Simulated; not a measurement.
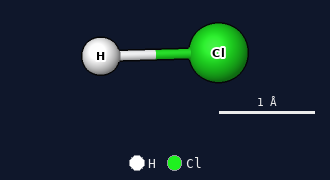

The starting structure (ball-and-stick view, seen at a tilt). Bond lengths as drawn: Cl–H 1.29 Å.

# Geometry relaxation of HCl

The run: geometry relaxation of HCl. Method and program: RKS PBE0-D4/def2-TZVP.

**The input**
```yaml
crystal:
  periodic: [false, false, false]
  atoms:
    - {symbol: H, position_ang: [1.171803, 1.246488, 1.883084]}
    - {symbol: Cl, position_ang: [0.910853, 2.505023, 1.874325]}
basis:
  gaussian: {orbitals: def2-TZVP}
hamiltonian: {xc: pbe0, dispersion: d4}
relax: {f_tol: 0.005, max_steps: 200}
```

Machine: 8 threads of Intel Xeon @ 2.50GHz, 31 GiB of memory available, shared host.

Run as:
```bash
dft run in.yaml --threads 8 --pin off --events-out ev --progress --plain --max-ram 19148MiB
```

**What the program printed**
```
Functional definition: PBE0
  name "PBE0"
  cite "Adamo & Barone, J. Chem. Phys. 110, 6158 (1999) doi:10.1063/1.478522"
  cite "Perdew, Burke & Ernzerhof, Phys. Rev. Lett. 77, 3865 (1996) doi:10.1103/PhysRevLett.77.3865"
  parent pbe
  parameter a = 0.25
  parameter kappa = 0.804
  parameter beta = 0.06672455060314922
  exchange = (1 - a)*pbe_x(kappa = kappa, mu = beta*pi^2/3) + a*exact_x
  correlation = pbe_c(beta = beta)
312 factors; their error is unknown
mean field evaluation 1: about -12535.0589 eV, gradient 9.4e0 eV
mean field evaluation 2: about -12535.1394 eV, gradient 8.7e0 eV
mean field evaluation 4: about -12535.2772 eV, gradient 2.2e-1 eV
mean field evaluation 8: about -12535.3158 eV, gradient 5.7e-4 eV
mean field -12535.31578484 eV, -460.6643583507 hartree, gradient 4.2e-5 eV, S^2 0.000000; 0 other end points of the search recorded, 0 dependent functions left out
the calculation of the forces begins
reference -12535.31580022 eV, -460.6643589158 hartree; 9, 9 occupied and 34, 34 virtual orbitals, 312 factors
relax step   1: F+E_penalty+E_count = -12535.32036785 eV  Δ(F+E_penalty+E_count) = +0.000e0 eV  max|allowed force component| = 2.013e-1 eV/Å  Δτ_max = 0.0000 Å  (21 SCF iters, accepted)
these checks for a lower state are left out or cut short: starts, cluster_reference, orbital_swaps, neighbouring_geometries, increment
312 factors; their error is unknown
mean field evaluation 16: about -12535.3163 eV, gradient 9.5e-6 eV
mean field -12535.31634664 eV, -460.6643789965 hartree, gradient 9.9e-6 eV, S^2 0.000000; 0 other end points of the search recorded, 0 dependent functions left out
the calculation of the forces begins
reference -12535.31636200 eV, -460.6643795609 hartree; 9, 9 occupied and 34, 34 virtual orbitals, 312 factors
relax step   2: F+E_penalty+E_count = -12535.32092662 eV  Δ(F+E_penalty+E_count) = -5.588e-4 eV  max|allowed force component| = 8.213e-2 eV/Å  Δτ_max = 0.0019 Å  (25 SCF iters, accepted)
these checks for a lower state are left out or cut short: starts, cluster_reference, orbital_swaps, neighbouring_geometries, increment
312 factors; their error is unknown
mean field -12535.31645842 eV, -460.6643831041 hartree, gradient 1.0e-5 eV, S^2 0.000000; 0 other end points of the search recorded, 0 dependent functions left out
the calculation of the forces begins
reference -12535.31647376 eV, -460.6643836680 hartree; 9, 9 occupied and 34, 34 virtual orbitals, 312 factors
relax step   3: F+E_penalty+E_count = -12535.32103630 eV  Δ(F+E_penalty+E_count) = -1.097e-4 eV  max|allowed force component| = 8.729e-4 eV/Å  Δτ_max = 0.0013 Å  (25 SCF iters, accepted)
312 factors; their error is unknown
mean field evaluation 32: about -12535.1426 eV, gradient 8.7e0 eV
```

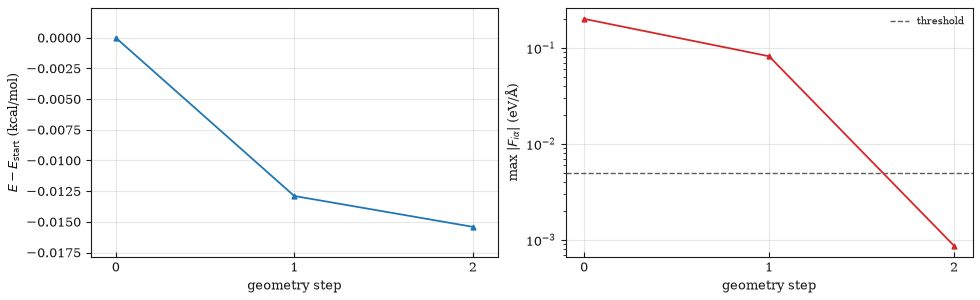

Progress of the relaxation, step by step (the first geometry is step 0 here and step 1 in the log). After 2 geometry steps the energy has fallen by 0.02 kcal/mol. The largest force component goes from 0.2 to 0.00087 eV/Å. The atoms keep their places after the best rigid fit (all moves are under 0.005 Å). Among the contacts that change: H1–Cl2 1.285 → 1.279 Å. (Atoms are counted from 1 in the order of the input.)

```
mean field -12535.31645842 eV, -460.6643831041 hartree, gradient 1.0e-5 eV, S^2 0.000000; 1 other end points of the search recorded, 0 dependent functions left out
the calculation of the forces begins
reference -12535.31647376 eV, -460.6643836680 hartree; 9, 9 occupied and 34, 34 virtual orbitals, 312 factors
Total energy: -12535.32105165 eV, -460.6645519022 hartree
Atom 0 at     1.171144     1.249666     1.883062 Å, force     0.000181    -0.000873     0.000006 eV/Å
Atom 1 at     0.911512     2.501845     1.874347 Å, force    -0.000181     0.000873    -0.000006 eV/Å
Dipole moment:     0.053315    -0.257134     0.001790 e Å
```

**Trajectory as extended XYZ (Å, eV, eV/Å), 3 frames, from step=1 to step=3**
```
2
Properties=species:S:1:pos:R:3:forces:R:3 step=1 energy=-12535.32037
H     1.1718    1.2465    1.8831   -0.0417   0.2013  -0.0014
Cl    0.9109    2.5050    1.8743    0.0417  -0.2013   0.0014
2
Properties=species:S:1:pos:R:3:forces:R:3 step=2 energy=-12535.32093
H     1.1714    1.2484    1.8831   -0.0170   0.0821  -0.0006
Cl    0.9112    2.5031    1.8743    0.0170  -0.0821   0.0006
2
Properties=species:S:1:pos:R:3:forces:R:3 step=3 energy=-12535.32104
H     1.1711    1.2497    1.8831    0.0002  -0.0009   0.0000
Cl    0.9115    2.5018    1.8743   -0.0002   0.0009   0.0000
```

**Summary**

| quantity | value |
| --- | --- |
| outcome | converged |
| total energy | −12535.3211 eV |
| mean-field energy | −12535.3165 eV |
| dispersion energy | −0.0046 eV |
| SCF solution under orbital rotations | stable |
| largest force (length of the vector) at the end | 0.001 eV/Å |
| dipole moment | 1.26 D |
| peak memory | 0.6 GiB |

Timing: the PBE0-D4/def2-TZVP relaxation behind this (2 atoms in its input) took 0.45 s on 8 threads of Intel Xeon Platinum 8259CL. The machine was shared, so the time is rough. The program was a development build.
